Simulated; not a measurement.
# MgO (Fm-3m): V_O, q = 0

Aim: the structure, spin and electronic states of V_O in MgO (Fm-3m) with charge 0. The model is a cell of 72 host atoms with 1 O taken out.

Main program and level: unnamed code; plane-wave PAW DFT, PBEsol; relaxation of all atoms of a supercell; PAW set soft_1.

## 1. The structure

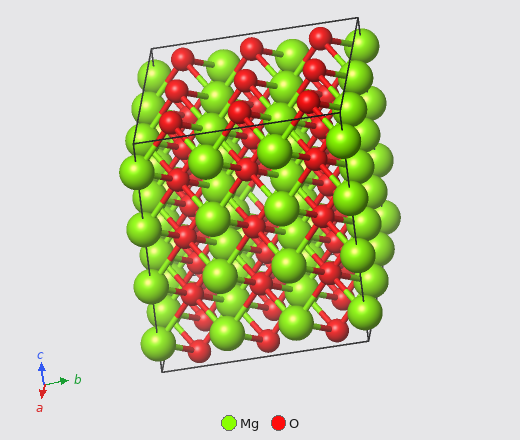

The cell as given, slightly off an axis (magnesium green, oxygen red). Some periodic images of atoms are drawn too.

The cell holds 71 atoms: 36 Mg and 35 O. Its edges and angles: a = 8.941 Å, b = 8.941 Å, c = 11.921 Å, α = 60.0°, β = 60.0°, γ = 60.0°. It derives from MgO (space group Fm-3m). Nearest the centre at fractional (0.500, 0.500, 0.625): Mg62 at 2.11 Å, Mg46 at 2.11 Å, Mg44 at 2.11 Å, Mg60 at 2.11 Å, Mg38 at 2.11 Å, Mg68 at 2.11 Å, O32 at 2.98 Å, O14 at 2.98 Å.

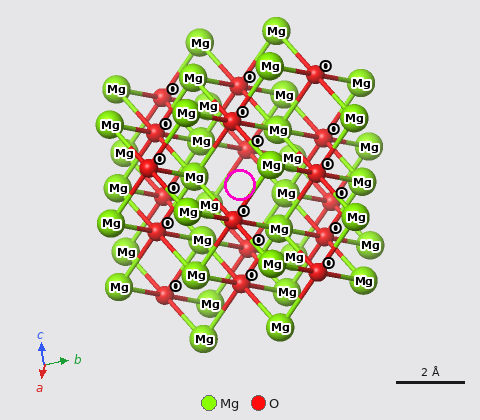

The atoms within 5 Å of the centre. A ring marks the centre wherever it is empty.

Structure file:

```xyz
71
Lattice="0.0000 6.3223 6.3223 6.3223 0.0000 6.3223 8.4297 8.4297 0.0000" Properties=species:S:1:pos:R:3 pbc="T T T"
Mg    0.0000    0.0000    0.0000
O     2.1074    2.1074    2.1074
Mg    2.1074    2.1074    0.0000
O     4.2149    4.2149    2.1074
Mg    4.2149    4.2149    0.0000
O     6.3223    6.3223    2.1074
Mg    6.3223    6.3223    0.0000
O     8.4297    8.4297    2.1074
Mg    2.1074    0.0000    2.1074
O     4.2149    2.1074    4.2149
Mg    4.2149    2.1074    2.1074
O     6.3223    4.2149    4.2149
Mg    6.3223    4.2149    2.1074
O     8.4297    6.3223    4.2149
Mg    8.4297    6.3223    2.1074
O    10.5372    8.4297    4.2149
Mg    4.2149    0.0000    4.2149
O     6.3223    2.1074    6.3223
Mg    6.3223    2.1074    4.2149
O     8.4297    4.2149    6.3223
Mg    8.4297    4.2149    4.2149
O    10.5372    6.3223    6.3223
Mg   10.5372    6.3223    4.2149
O    12.6446    8.4297    6.3223
Mg    0.0000    2.1074    2.1074
O     2.1074    4.2149    4.2149
Mg    2.1074    4.2149    2.1074
O     4.2149    6.3223    4.2149
Mg    4.2149    6.3223    2.1074
O     6.3223    8.4297    4.2149
Mg    6.3223    8.4297    2.1074
O     8.4297   10.5372    4.2149
Mg    2.1074    2.1074    4.2149
O     4.2149    4.2149    6.3223
Mg    4.2149    4.2149    4.2149
O     6.3223    6.3223    6.3223
Mg    6.3223    6.3223    4.2149
Mg    8.4297    8.4297    4.2149
O    10.5372   10.5372    6.3223
Mg    4.2149    2.1074    6.3223
O     6.3223    4.2149    8.4297
Mg    6.3223    4.2149    6.3223
O     8.4297    6.3223    8.4297
Mg    8.4297    6.3223    6.3223
O    10.5372    8.4297    8.4297
Mg   10.5372    8.4297    6.3223
O    12.6446   10.5372    8.4297
Mg    0.0000    4.2149    4.2149
O     2.1074    6.3223    6.3223
Mg    2.1074    6.3223    4.2149
O     4.2149    8.4297    6.3223
Mg    4.2149    8.4297    4.2149
O     6.3223   10.5372    6.3223
Mg    6.3223   10.5372    4.2149
O     8.4297   12.6446    6.3223
Mg    2.1074    4.2149    6.3223
O     4.2149    6.3223    8.4297
Mg    4.2149    6.3223    6.3223
O     6.3223    8.4297    8.4297
Mg    6.3223    8.4297    6.3223
O     8.4297   10.5372    8.4297
Mg    8.4297   10.5372    6.3223
O    10.5372   12.6446    8.4297
Mg    4.2149    4.2149    8.4297
O     6.3223    6.3223   10.5372
Mg    6.3223    6.3223    8.4297
O     8.4297    8.4297   10.5372
Mg    8.4297    8.4297    8.4297
O    10.5372   10.5372   10.5372
Mg   10.5372   10.5372    8.4297
O    12.6446   12.6446   10.5372
```

Screening for the image-charge correction: ε∞ = 3.24, ε0 = 10.37, from a response run on this crystal (DFPT, PBEsol) at that run's own cell.

The cell's shortest repeat is 8.9 Å.

## 2. Relaxation, PBEsol

Each atom starts 0.04 Å or so off its site in a random direction: a symmetric start keeps its symmetry, and would miss off-centre moves and Jahn–Teller distortions. Forces are taken at one point at (¼, ¼, ¼).

Input file q0.relax/input.yaml:

```yaml
crystal:
  lattice:
    - [0.0, 2.10743285, 2.10743285]
    - [2.10743285, 0.0, 2.10743285]
    - [2.10743285, 2.10743285, 0.0]
  atoms:
    - { symbol: Mg, position: [0.0, 0.0, 0.0] }
    - { symbol: O, position: [0.5, 0.5, 0.5] }
  supercell: [3, 3, 4]
  defects: [{ vacancy: 37 }]
basis:
  ecutwfc: 420
  xc_grid: 2
hamiltonian:
  xc: pbesol
  pseudopotentials: { kind: paw, paw: { folder: soft_1 }, xc_functional: pbe }
kpoints:
  mp_grid: { grid: [1, 1, 1], shift: [0.25, 0.25, 0.25] }
scf:
  occupations: { method: fixed }
  max_iter: 60
output:
  forces: true
  charged_corrections:
    epsilon: 3.24
    static_epsilon: 10.37
    defect_position: [0.5, 0.5, 0.625]
relax:
  f_tol: 0.015
  max_steps: 60
  random_displacement: { amplitude: 0.04, seed: 1556 }
checkpoint:
  write: "../q0.relax.run"
  compress: false
  write_wavefunctions: true
  write_every: 100000
```

Run with:

```sh
dft run input.yaml --threads 8 --pin off --max-ram 18841MiB --backend cpu --events-out ev --progress --plain --runs-dir out
```

Numbers of over 12 decimals in the logs are rounded to 6 here.

Log:

```text
[... repeated set-up lines and file paths are left out, and long positions are rounded to six places ...]
Engine: dft, x86_64-unknown-linux-gnu
Pseudopotentials: kind: paw
Pseudopotential: Mg, paw, valence charge 10, recommended cutoff 420 eV (normal), soft_1/Mg.paw
Pseudopotential: O, paw, valence charge 6, recommended cutoff 420 eV (normal), soft_1/O.paw
Functional definition: PBEsol
  exchange = pbesol_x
  correlation = pbesol_c
Crystal: 71 atoms, lattice volume = 673.897 Å³
Basis set: ecut = 420 eV, 13123 PW (Γ), exchange–correlation on 120×120×160 points (8 copies of the dense FFT grid, shifted against one another)
Bands: 356, of which v1, the nominal top of the filled ones, is band 285 counted from 1 (284 counted from 0)
Symmetry: 1 space group operations
k-points: 1
Non-local potential: Mg, projectors of the file, l = 0: 3, l = 1: 2, l = 2: 1
Non-local potential: O, projectors of the file, l = 0: 2, l = 1: 2, l = 2: 1
PAW form: soft (Blöchl's): semilocal exchange-correlation on the pseudo side does not see the compensation charge
PAW frozen core: Mg, regenerated for the run's functional, and the local potential with it (the file was generated under x = pbe(κ = 0.804, μ = 0.219515), c = pbe(β = 0.066725))
PAW frozen core: O, regenerated for the run's functional, and the local potential with it (the file was generated under x = pbe(κ = 0.804, μ = 0.219515), c = pbe(β = 0.066725))
PAW one-centre angular grid: Mg, 110 points (default); XC on 64 Gauss nodes
PAW one-centre angular grid: O, 110 points (default); XC on 64 Gauss nodes
Initial density: superposition of atomic densities (chi_scale 0.1, normalization cell, long waves kept (reshape's long-wave potential 0.38 eV rms))
Initial wavefunctions: pseudopotential atomic-orbital guess
Functional: x = pbesol(κ = 0.804, μ = 0.123457), c = pbesol(β = 0.046)
SCF iter   1: F=—  HF=-88566.462989 eV  |F-HF|=—  |Δ(HF+E_count)|=         —  Δρ=7.14e-2  dr2=1.95e1  ethr=3.10e-3  ⟨swp⟩=5.0  Hψ=1216  notcnv=0  defer=67
preconditioner: auto → Resta (q_TF=auto, 2.653 Å⁻¹)  ε∞=3.4  [insulator: Δε(μ)=3.863 eV  Ē_g=15.508 eV  n_scr=214 (ndim 8)  ℏωp=24.0 eV  f_vac=0.000  ε∞_Penn≈3.4]
SCF iter   2: F=—  HF=-88564.580414 eV  |F-HF|=—  |Δ(HF+E_count)|=    1.88e0  Δρ=3.44e-2  dr2=5.57e0  ethr=3.10e-3  ⟨swp⟩=3.0  Hψ=633  notcnv=0  defer=67
SCF iter   3: F=—  HF=-88565.386849 eV  |F-HF|=—  |Δ(HF+E_count)|=   8.06e-1  Δρ=1.20e-2  dr2=5.50e-1  ethr=9.78e-4  ⟨swp⟩=3.0  Hψ=633  notcnv=0  defer=67
SCF iter   4: F=—  HF=-88565.376677 eV  |F-HF|=—  |Δ(HF+E_count)|=   1.02e-2  Δρ=2.77e-3  dr2=4.66e-2  ethr=9.64e-5  ⟨swp⟩=3.0  Hψ=432  notcnv=0  defer=69
SCF iter   5: F=—  HF=-88565.379602 eV  |F-HF|=—  |Δ(HF+E_count)|=   2.92e-3  Δρ=7.03e-4  dr2=2.13e-3  ethr=8.17e-6  ⟨swp⟩=2.0  Hψ=498  notcnv=0  defer=69
SCF iter   6: F=—  HF=-88565.380870 eV  |F-HF|=—  |Δ(HF+E_count)|=   1.27e-3  Δρ=5.18e-4  dr2=1.25e-3  ethr=3.74e-7  ⟨swp⟩=3.0  Hψ=574  notcnv=0  defer=69
SCF iter   7: F=—  HF=-88565.380616 eV  |F-HF|=—  |Δ(HF+E_count)|=   2.54e-4  Δρ=5.71e-5  dr2=1.10e-5  ethr=2.19e-7  ⟨swp⟩=2.0  Hψ=430  notcnv=0  defer=69
SCF iter   8: F=-88565.380624 eV  HF=-88565.380626 eV  |F-HF|=2.21e-6  |Δ(HF+E_count)|=   1.01e-5  Δρ=2.42e-5  dr2=2.25e-6  ethr=9.87e-10  ⟨swp⟩=4.0  Hψ=1159  notcnv=0
SCF 1 converged in 8 iterations: F = -88565.380624 eV  dr2 = 2.25e-6
  greatest PAW one-centre occupation: 1.000 electrons in one spin orbital (limit 2), on the Mg atom at site 0 (counted from 0), in its partial waves of l = 0
relax step   1: F+E_penalty+E_count = -88565.38062404 eV  Δ(F+E_penalty+E_count) = +0.000e0 eV  max|allowed force component| = 7.261e-1 eV/Å  Δτ_max = 0.0000 Å  (8 SCF iters, dr2 threshold 5.63e-6 eV, accepted)
[... the SCF cycles and remarks between the steps are left out from here to the last step ...]
relax step   2: F+E_penalty+E_count = -88565.79569191 eV  Δ(F+E_penalty+E_count) = -4.151e-1 eV  max|allowed force component| = 4.565e-1 eV/Å  Δτ_max = 0.0421 Å  (5 SCF iters, dr2 threshold 3.29e-5 eV, accepted)
relax step   3: F+E_penalty+E_count = -88566.03154507 eV  Δ(F+E_penalty+E_count) = -2.359e-1 eV  max|allowed force component| = 2.802e-2 eV/Å  Δτ_max = 0.0422 Å  (5 SCF iters, dr2 threshold 1.30e-5 eV, accepted)
SCF iter   1: F=—  HF=-88566.032557 eV  |F-HF|=—  |Δ(HF+E_count)|=         —  Δρ=2.27e-4  dr2=2.21e-4  ethr=6.27e-7  ⟨swp⟩=5.0  Hψ=693  notcnv=0  defer=69
SCF iter   2: F=—  HF=-88566.032527 eV  |F-HF|=—  |Δ(HF+E_count)|=   3.03e-5  Δρ=1.24e-4  dr2=6.58e-5  ethr=3.88e-8  ⟨swp⟩=1.0  Hψ=380  notcnv=0  defer=69
SCF iter   3: F=—  HF=-88566.031916 eV  |F-HF|=—  |Δ(HF+E_count)|=   6.11e-4  Δρ=4.55e-5  dr2=1.04e-5  ethr=1.16e-8  ⟨swp⟩=2.0  Hψ=538  notcnv=0  defer=67
SCF iter   4: F=—  HF=-88566.031913 eV  |F-HF|=—  |Δ(HF+E_count)|=   2.24e-6  Δρ=8.09e-6  dr2=2.93e-7  ethr=1.82e-9  ⟨swp⟩=2.0  Hψ=430  notcnv=0  defer=67
SCF iter   5: F=-88566.031914 eV  HF=-88566.031914 eV  |F-HF|=1.14e-8  |Δ(HF+E_count)|=   5.72e-8  Δρ=2.13e-6  dr2=2.20e-8  ethr=1.75e-11  ⟨swp⟩=4.0  Hψ=1177  notcnv=0
SCF 4 converged in 5 iterations: F = -88566.031914 eV  dr2 = 2.20e-8
relax step   4: F+E_penalty+E_count = -88566.03191354 eV  Δ(F+E_penalty+E_count) = -3.685e-4 eV  max|allowed force component| = 1.144e-2 eV/Å  Δτ_max = 0.0036 Å  (5 SCF iters, accepted)
NSCF: frozen V_eff on 1 k-points
the band table was solved once a step of the walk had ended and its energy, with any forces and stress, was formed, with the checks that follow a solve (1403 applications of the Hamiltonian). They found nothing against the state; [...]
SCF converged after 5 iterations
Free energy (F): -88566.031914 eV
Harris-Foulkes:  -88566.031914 eV  (|F-HF|=1.14e-8)
Internal energy: -88566.031914 eV  (E = F + TS)
E sigma→0 (E₀):  -88566.031914 eV
Fermi energy:    10.236882 eV
--- Per-component energies (eV) ---
  E_band       = -10639.897378
  E_kinetic    = 8567.356330
  E_local      = -61299.443636  (includes V_loc(G=0)·N_el)
  E_nonlocal   = 8863.535680
  E_hartree    = 20370.676622
  E_xc         = -3504.463831
  E_vxc        = -4514.352921  (∫ρ·V_xc dr)
  E_paw        = -15909.757520  (= ΣΔE_a)
  E_vpaw       = -2998.376432  (= ΣTr[D̂ρ^β])
  E_aug_tail   = 0.025513  (compensation charges beyond the density's cutoff)
  E_ewald      = -45657.315192
  E_core_change = 3.354121  (= ΣΔE_core)
  E_smearing   = -0.000000  (= −TS)
  E_closure    = -0.000000  (closes the sum)
  Σ components = -88566.031914   (vs F -88566.031914, Δ=0.00e0)
--- Forces (eV/Å), atoms counted from 1 ---
  atom   1  Mg     0.00123620     0.00069391     0.00000155
  atom   2  O     -0.00096696     0.00091996     0.00022766
  [... 27 atoms left out ...]
  atom  30  O     -0.00847057    -0.00018233    -0.01008793
  [... 1 atom left out ...]
  atom  32  O      0.00099784    -0.00517978     0.00632179
  [... 3 atoms left out ...]
  atom  36  O     -0.00353653     0.00052285    -0.00175914
  [... 1 atom left out ...]
  atom  38  Mg     0.00121684     0.00158837     0.00234252
  [... 5 atoms left out ...]
  atom  44  Mg    -0.00248653     0.00048607     0.00279390
  [... 1 atom left out ...]
  atom  46  Mg    -0.00689819     0.00101634     0.00019273
  [... 6 atoms left out ...]
  atom  53  O     -0.00231147     0.00033625    -0.00126265
  [... 6 atoms left out ...]
  atom  60  Mg     0.00654952    -0.00097538     0.00009016
  [... 1 atom left out ...]
  atom  62  Mg    -0.00039847     0.00049980    -0.00003608
  [... 5 atoms left out ...]
  atom  68  Mg     0.00132911    -0.00037110    -0.00207789
  [... 3 atoms left out ...]
  max |Σ_I F_I| component: 8.71e-5 eV/Å
--- Band table (eV) ---
  k-point 0: bands = ["-64.0952", "-64.0950", "-64.0791", "-64.0784", [... 348 left out ...] "19.9896", "20.0160", "20.0435", "20.1428"]
--- Relaxed structure (4 steps of the walk, 4 accepted, 0 SCFs on fresh bases) ---
  F+E_penalty+E_count = -88566.03191354 eV   max|allowed force component| = 1.144e-2 eV/Å
  atoms:
    - { symbol: Mg, position: [0.000253, -0.000615, 8.679156811389828e-5] }
    - { symbol: O, position: [0.166857, 0.166093, 0.124966] }
    [... 27 atoms left out ...]
    - { symbol: O, position: [0.500279, 0.165548, 0.624992] }
    [... 1 atom left out ...]
    - { symbol: O, position: [0.500232, 0.165181, 0.875781] }
    [... 3 atoms left out ...]
    - { symbol: O, position: [0.500428, 0.499750, 0.374395] }
    [... 1 atom left out ...]
    - { symbol: Mg, position: [0.332311, 0.331469, 0.750972] }
    [... 5 atoms left out ...]
    - { symbol: Mg, position: [0.332251, 0.667566, 0.498788] }
    [... 1 atom left out ...]
    - { symbol: Mg, position: [0.332189, 0.667496, 0.751154] }
    [... 6 atoms left out ...]
    - { symbol: O, position: [0.834202, 0.165575, 0.624991] }
    [... 6 atoms left out ...]
    - { symbol: Mg, position: [0.668385, 0.331447, 0.498770] }
    [... 1 atom left out ...]
    - { symbol: Mg, position: [0.668287, 0.331383, 0.751143] }
    [... 5 atoms left out ...]
    - { symbol: Mg, position: [0.668280, 0.667469, 0.498934] }
    [... 3 atoms left out ...]
```

Run time: 18 s. Hardware: 8 threads of Intel Xeon at 2.60GHz (Ice Lake), shared host; peak memory 1.7 GiB.

The steps of the relaxation:

| step | energy less that of the first step (eV) | largest force component (eV/Å) |
| --- | --- | --- |
| 1 | 0.0000 | 0.7261 |
| 2 | -0.4151 | 0.4565 |
| 3 | -0.6509 | 0.0280 |
| 4 | -0.6513 | 0.0114 |

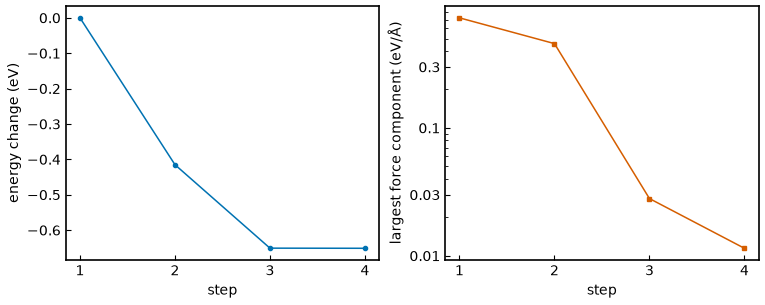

Energy and largest force along the relaxation.

The atoms that moved most (Å, from the sites as typed, ahead of the random displacement, the mean shift of all atoms taken out):

| atom | dx | dy | dz | length |
| --- | --- | --- | --- | --- |
| Mg46 | 0.019 | 0.001 | 0.000 | 0.019 |
| Mg60 | -0.019 | -0.001 | 0.000 | 0.019 |
| Mg44 | -0.001 | -0.019 | 0.000 | 0.019 |
| Mg62 | 0.001 | 0.018 | -0.001 | 0.018 |
| Mg68 | 0.000 | 0.000 | 0.017 | 0.017 |
| Mg38 | 0.000 | 0.000 | -0.017 | 0.017 |
| O43 | -0.001 | -0.007 | 0.006 | 0.009 |
| O32 | 0.001 | 0.007 | -0.006 | 0.009 |

The largest force component ends at 0.0114 eV/Å, within the tolerance of 0.015 eV/Å. The energy fell by 0.65 eV, counted from the randomly displaced start.

The atoms nearest to the centre after the run:

| atom | distance (Å) |
| --- | --- |
| Mg46 | 2.122 |
| Mg68 | 2.123 |
| Mg44 | 2.124 |
| Mg38 | 2.126 |
| Mg62 | 2.127 |
| Mg60 | 2.130 |
| O22 | 2.981 |
| O45 | 2.982 |
| O39 | 2.983 |
| O16 | 2.986 |
| O36 | 2.987 |
| O14 | 2.987 |
| O43 | 2.988 |
| O61 | 2.988 |
| O59 | 2.988 |
| O53 | 2.989 |

## 3. A series in pseudopotential files

Input file q0.fdefault/input.yaml:

```yaml
crystal:
  checkpoint: "../q0.relax.run"
  host: checkpoint
basis:
  ecutwfc: 420
  xc_grid: 2
hamiltonian:
  xc: pbesol
  pseudopotentials: { kind: paw, paw: { folder: soft_1 }, xc_functional: pbe }
kpoints:
  mp_grid: { grid: [1, 1, 1], shift: [0.25, 0.25, 0.25] }
scf:
  occupations: { method: fixed }
  max_iter: 60
output:
  forces: true
  charged_corrections:
    epsilon: 3.24
    static_epsilon: 10.37
    defect_position: [0.5, 0.5, 0.625]
  eigenvalues: true
checkpoint:
  write: "../q0.fdefault.run"
  compress: false
  write_wavefunctions: false
  write_every: 100000
```

Single points on the same structure, on Intel Xeon at 2.60GHz (Ice Lake), shared host:

| setting | threads | largest force (eV/Å) | SCF cycles | time | peak memory (GiB) |
| --- | --- | --- | --- | --- | --- |
| kind paw ecutwfc 420 | 8 | 0.011 | 10 | 7.3 s | 1.6 |
| kind paw source dft ecutwfc 950 | 8 | 0.011 | 10 | 24 s | 4.5 |
| kind nc ecutwfc 1200 | 8 | 0.014 | 9 | 22 s | 5.3 |

## 4. Summary of results

- charge: 0
- total moment: none, the run has no spin polarisation
- energy gained in the first finished relaxation of this state as set up: 0.65 eV, from the randomly displaced start
- largest displacement from the ideal sites: 0.02 Å
- atoms nearest to the centre: Mg 2.12, Mg 2.12, Mg 2.12, Mg 2.13, Mg 2.13, Mg 2.13 Å

At charge 0 the cell relaxes by 0.65 eV from its start (a figure that depends in part on that start) in its first finished relaxation; after the last one (PBEsol) atoms stand up to 0.02 Å from the ideal sites. The energy fell by 0.651 eV from the randomly displaced start; against the sites as typed, Mg46 ends farthest off, by 0.02 Å, once the mean shift is taken out. The character of the states at the filling edge was not obtained, because no run with that analysis finished for this charge. Limits: one k-point off the zone centre stands for the whole zone; the images are only 8.9 Å apart; PBEsol makes the gap too small and tends to spread out bound carriers.

[Logs are printed without paths, hosts, clocks, repeated set-up lines and the standing remarks that a program may print on its own settings, such as how far it seeks lower states.]

[Hosts, paths, dates, database ids (printed as entryN), source tags and the programs' standing remarks are cut or masked in the printed files.]

[A defect's name tells the site on which it was built; relaxed atoms can leave that site.]

[For some hosts the program warned that the k-mesh of the response run may be too coarse for force constants and the static dielectric constant; such warnings are not shown here.]
